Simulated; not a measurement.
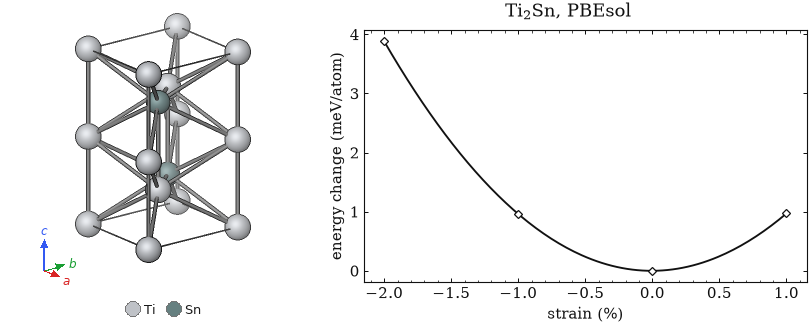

The figure shows the energy change against strain for Ti₂Sn, space group P6_3/mmc (No. 194). The cell is drawn beside the plot.

The given structure:
```yaml
crystal:
  lattice:
    - [4.69311, 0.00000, 0.00000]
    - [-2.34655, 4.06435, 0.00000]
    - [0.00000, 0.00000, 5.56542]
  atoms:
    - { symbol: Ti, position: [0.33333, 0.66667, 0.75000] }
    - { symbol: Ti, position: [0.66667, 0.33333, 0.25000] }
    - { symbol: Ti, position: [0.00000, 0.00000, 0.00000] }
    - { symbol: Ti, position: [0.00000, 0.00000, 0.50000] }
    - { symbol: Sn, position: [0.33333, 0.66667, 0.25000] }
    - { symbol: Sn, position: [0.66667, 0.33333, 0.75000] }
```

How it was computed, with an electronic-structure code: energy, stress and cell of a relaxed crystal along a series of strains, atoms and what the cell freedom names relaxed within the symmetry; stress is positive in compression; plane waves with PAW datasets, Γ-centred k mesh; energies extrapolated to zero smearing. Level: PBEsol, no spin polarisation.

| setting | value |
| --- | --- |
| wave cutoff | 420 eV |
| k mesh | 12×12×6 |
| occupations | Gaussian |
| smearing width | 0.1 eV |
| strain kind | uniaxial along a |
| cell freedom | lengths b and c free, angles held |

From this curve and the settings, what does the calculation give for the volume change, c/a and stress xx at the same points?

The volume change rises from −0.81 % at strain −2 % to 0.47 % at 1 %. The c/a falls from 1.2129 at strain −2 % to 1.1731 at 1 %. The stress xx falls from 3.40 GPa at strain −2 % to −1.70 GPa at 1 %, and changes sign near 0 %.

| strain (%) | volume change (%) | c/a | stress xx (GPa) |
| --- | --- | --- | --- |
| −2 | −0.81 | 1.2129 | 3.40 |
| −1 | −0.43 | 1.1991 | 1.72 |
| 0 | 0.00 | 1.1859 | 0.00 |
| 1 | 0.47 | 1.1731 | −1.70 |

Wall time of the runs with 6 atoms in the input: PBEsol single point, 19 s on one thread of Arm Neoverse V1; PBEsol cell relaxation (3 runs), 5.3 to 6.9 min each on one thread of Intel Xeon Platinum 8259CL (Skylake/Cascade Lake). Launch command: `dft run input.yaml --threads 1 --pin off --max-ram 2560MiB --backend cpu --events-out ev --progress --plain --runs-dir out`. Each time covers all that its run computed. The hosts were shared, and the program was a development build.
